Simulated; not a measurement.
# 1T-TiS₂ monolayer stretched by 3 %: what Al Kα photoemission sees of the valence band

1T-TiS₂ monolayer stretched by 3 %, with a = 3.514 Å in the plane. Calculated with the PBEsol functional (a plane-wave cutoff of 420 eV and 12 × 12 × 1 k-points). Each shell's density of states is weighted with its atomic cross section and its angular factor (linearly polarised light, analyser at 0°) and broadened (Gaussian of 0.6 eV, Lorentzian of 0.05 eV). Atoms further below the surface count less.

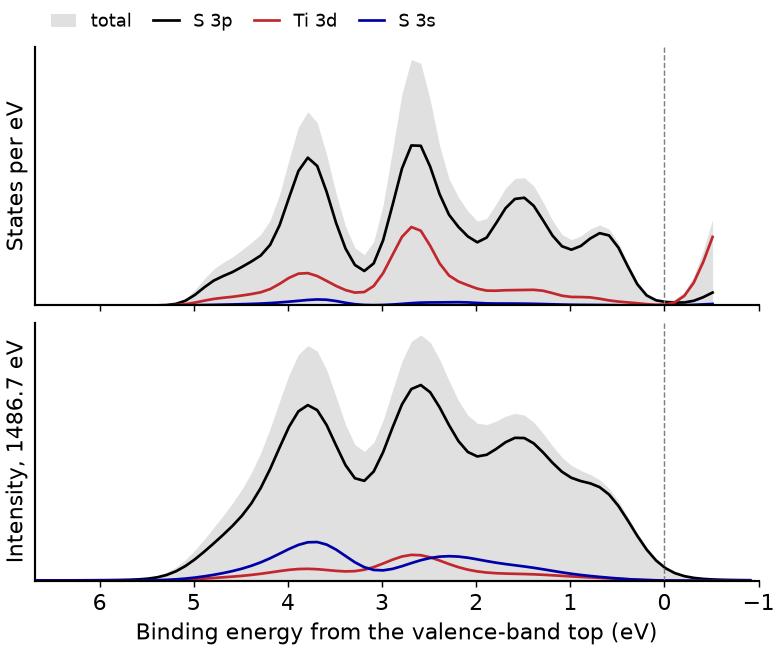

Of the filled states in the plot 20 % are Ti 3d, but they give 6 % of the intensity that these states yield at 1486.7 eV, since their cross section per electron is small. In the plot the spectrum peaks at 1.6 eV (S 3p, 85 %), 2.6 eV (S 3p, 80 %) and 3.8 eV (S 3p, 75 %). Another strong line lies outside the plot: S 3s at 11.8 eV.

Measured spectra hold satellites and a background too, and their peaks are shifted by self-energy effects.

The run (SCF, states at listed k-points and DOS, PBEsol, TiS2, 3 atoms, k-mesh 12×12×1, cutoff 420 eV) took 3 s on 4 threads of Arm Neoverse V2, shared host.
